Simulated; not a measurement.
# V_N (site 2) in Be3N2 (P6_3/mmc): charge-transition levels and formation energies, part 2 of 2

Charge states of V_N (site 2) in Be3N2 (P6_3/mmc), set against the band edges. Model: a cell of 120 host atoms with 1 N taken out.

Place-levels on PBEsol runs: charge-transition levels and formation energies with image-charge correction and potential alignment at the atomic sites.

So far. Step 3 (place-levels, PBEsol): Under PBEsol the gap is 3.25 eV, (+3/+2) 0.06, (+2/+1) 0.22, (+1/0) 2.84 eV.

### 5. Placing the levels, r2SCAN

Level of this step: place-levels on r2SCAN runs: charge-transition levels and formation energies with image-charge correction and potential alignment at the atomic sites.

r2SCAN on the same structure is run to see how far the result rests on the functional, though not on the errors that semilocal functionals share; the sampling changes too, to one point at (¼, ¼, ¼), so differences hold both changes.

Input file qp1.r2scan/input.yaml:

```yaml
crystal:
  checkpoint: "../qp1.relax.run"
  host: checkpoint
total_charge: 1
basis:
  ecutwfc: 500
  xc_grid: 2
hamiltonian:
  xc: r2scan
kpoints:
  mp_grid: { grid: [1, 1, 1], shift: [0.25, 0.25, 0.25] }
scf:
  occupations: { method: fermi_dirac, width: 0.01 }
  max_iter: 100
output:
  forces: true
  eigenvalues: true
  charged_corrections:
    epsilon: [4.54, 4.54, 5.47]
    static_epsilon: [11.71, 11.71, 32.82]
    defect_position: [0.5, 0.666667, 0.75]
  eigenstates: { localisation: true }
  populations: true
  band_densities: [{ bands: [v1, v1] }, { bands: [c1, c1] }]
  write_density: true
  write_potential: true
  volumetric_format: npy
  elf: true
checkpoint:
  write: "../qp1.r2scan.run"
  compress: false
  write_wavefunctions: false
  write_every: 100000
```

It took 45 s on 4 threads of Arm Neoverse V2, shared host; peak memory 2 GiB; 2.9 min of CPU time.

Input file levels.r2scan.yaml:

```yaml
host:
  run: host.r2scan.run
  levels_from: { run: edges.r2scan.run }
states: [q0_M1.r2scan.run, qp1.r2scan.run, qp2_M1.r2scan.run, qp3.r2scan.run]
geometry_from:
  q0_M1.r2scan.run: q0_M1.relax.run
  qp1.r2scan.run: qp1.relax.run
  qp2_M1.r2scan.run: qp2_M1.relax.run
  qp3.r2scan.run: qp3.relax.run
  host.r2scan.run: host.relax.run
chemical_potentials:
  "N":
    energy: -384.812052
    dataset: "<sha256 of the dataset>"
```

Command:

```console
$ dft place-levels levels.r2scan.yaml -- --threads 4 --pin off --max-ram 7536MiB
```

Numbers of over 12 decimals in the logs are rounded to 6 here.

Log:

```text
(+3/+2) 0.234 eV above the valence edge, 3.792 eV under the conduction edge
(+2/+1) 0.605 eV above the valence edge, 3.421 eV under the conduction edge
(+1/0) 3.174 eV above the valence edge, 0.852 eV under the conduction edge
formation energy of charge +3: +2.292 eV with the Fermi level at the valence edge
formation energy of charge +2: +2.526 eV with the Fermi level at the valence edge
formation energy of charge +1: +3.131 eV with the Fermi level at the valence edge
formation energy of charge 0: +6.306 eV with the Fermi level at the valence edge
  edges by r2scan of host.levels_from (edges.r2scan.run), its mesh sampled to repeats of 29.13 Å (the valence edge +0.275 eV and the conduction edge -1.072 eV from those of the host's own run), gap 4.026 eV; the host is sampled to repeats of 13.82 Å
[... the lines on each state left out ...]
```

It took 0.36 s on 4 threads.

Under r2SCAN the gap is 4.03 eV, (+3/+2) 0.23, (+2/+1) 0.60, (+1/0) 3.17 eV.

### 6. What a wrong or other choice does

A choice is tested by changing it alone.

levels.try0.yaml is levels.point.yaml with these lines changed:

```diff
-epsilon: [4.54, 4.54, 5.47]
-static_epsilon: [11.71, 11.71, 32.82]
+epsilon: 500.0
+static_epsilon: 500.0
```

Command:

```console
$ dft place-levels levels.try0.yaml -- --threads 4 --pin off --max-ram 7536MiB
```

Log:

```text
(+3/+2) 0.701 eV above the valence edge, 2.547 eV under the conduction edge; not on the lower envelope
[...]
(+1/0) 2.913 eV above the valence edge, 0.335 eV under the conduction edge
[...]
formation energy of charge +3: +1.727 eV with the Fermi level at the valence edge
formation energy of charge +2: +2.427 eV with the Fermi level at the valence edge
formation energy of charge +1: +2.871 eV with the Fermi level at the valence edge
formation energy of charge 0: +5.783 eV with the Fermi level at the valence edge
vertical +1 to 0: no energy, since no alignment is typed
vertical +2 to 0: no energy, since no alignment is typed
vertical +3 to 0: no energy, since no alignment is typed
[...]
[... the lines on each state left out ...]
```

Elapsed: 0.59 s, on 4 threads of Arm Neoverse V2, shared host.

The change: a very large dielectric constant, which removes the point-charge term and changes the alignment.

Levels in eV above the valence top; the changed ones are not the defect's:

```tsv
	gap (eV)	(+3/+2)	(+2/+1)	(+1/0)
changed	3.25	0.70	0.44	2.91
as set up	3.25	0.06	0.22	2.84
```

The largest shift is 0.64 eV.

### 7. A changed set-up

A choice is tested by changing it alone.

levels.try1.yaml is levels.point.yaml with these lines changed:

```diff
-epsilon: [4.54, 4.54, 5.47]
-static_epsilon: [11.71, 11.71, 32.82]
+epsilon: 6.43
+static_epsilon: 21.96
```

Command:

```console
$ dft place-levels levels.try1.yaml -- --threads 4 --pin off --max-ram 7536MiB
```

Log:

```text
[...]
(+1/0) 2.849 eV above the valence edge, 0.398 eV under the conduction edge
[...]
formation energy of charge +3: +2.299 eV with the Fermi level at the valence edge
formation energy of charge +2: +2.682 eV with the Fermi level at the valence edge
formation energy of charge +1: +2.934 eV with the Fermi level at the valence edge
formation energy of charge 0: +5.783 eV with the Fermi level at the valence edge
vertical +1 to 0: no energy, since no alignment is typed
vertical +2 to 0: no energy, since no alignment is typed
vertical +3 to 0: no energy, since no alignment is typed
[...]
[... the lines on each state left out ...]
```

Run time: 0.61 s. Hardware: 4 threads of Arm Neoverse V2, shared host.

The change: single dielectric constants in place of the tensors, a third over their means.

Levels in eV above the valence top; the changed ones are not the defect's:

```tsv
	gap (eV)	(+3/+2)	(+2/+1)	(+1/0)
changed	3.25	0.38	0.25	2.85
as set up	3.25	0.06	0.22	2.84
```

The largest shift is 0.33 eV.

### 8. The ladder

Levels between neighbouring charges, in eV above each run's own valence top:

```tsv
	gap (eV)	(+3/+2)	(+2/+1)	(+1/0)	CPU time a state at this stage (restarts are quicker than cold starts)
PBEsol, 2×2×2 shifted mesh	3.25	0.06	0.22	2.84	12 min
r2SCAN on PBEsol structures, (¼, ¼, ¼)	4.03	0.23	0.60	3.17	5.4 min
```

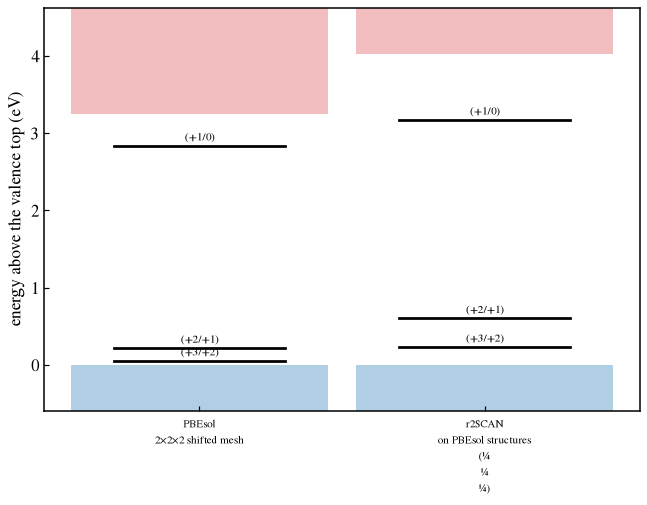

Levels between stable charges at each rung, each against its own band edges (shaded).

### 9. Results

```yaml
gap_of_the_host: 3.25 eV (PBEsol)
level_plus_3_plus_2: 0.06 eV above the valence top
level_plus_2_plus_1: 0.22 eV above the valence top
level_plus_1_over_0: 2.84 eV above the valence top
lowest_of_the_charges_placed_just_above_the_valence_top_0p02_ev: +3
lowest_of_the_charges_placed_just_below_the_conduction_bottom_0p02_ev: 0
lowest_formation_energy_at_mid_gap_of_the_charges_run_elemental_references: 4.57 eV
```

Of the charges placed (0, +1, +2 and +3), the lowest changes at 0.06 eV (+3/+2), 0.22 eV (+2/+1) and 2.84 eV (+1/0) above the valence top, in a gap of 3.25 eV. (+3/+2) and (+2/+1) lie nearer to a band edge than the share of the finite-size correction in them (0.77 and 0.26 eV), and that correction holds for a localised charge alone. (+3/+2) lies 0.06 eV from a band edge, less than the doubt on such levels. Charges above +3 and below 0 were not placed, so these runs say nothing of levels that involve them. States placed: +3 at 0 μB; +2 at 1 μB; +1 at 0 μB; 0 at 1 μB. Other spin states or structures, where not listed, weren't placed. Going from one point at (¼, ¼, ¼) to a 2×2×2 shifted mesh moves the levels that carry no band-filling term by up to 0.01 eV and formation energies against the elements by up to 0.01 eV. The program doubts the alignment of potentials for at least one state, a sign that the cell is small. Keep in mind: PBEsol makes the gap too small and tends to spread out bound carriers; where a gas molecule sets a chemical potential or the host's formation energy, its binding is uncorrected.

[Logs are printed without paths, hosts, clocks, repeated set-up lines and the standing remarks that a program may print on its own settings, such as how far it seeks lower states.]

[Hosts, paths, dates, database ids (printed as entryN), source tags and the programs' standing remarks are cut or masked in the printed files.]

[Where a table of states has a column of steps, it counts the stored structures, which are thinned; the runs took as many ionic steps or more.]

[A defect's name tells the site on which it was built; relaxed atoms can leave that site.]

[For some hosts the program warned that the k-mesh of the response run may be too coarse for force constants and the static dielectric constant; such warnings are not shown here.]
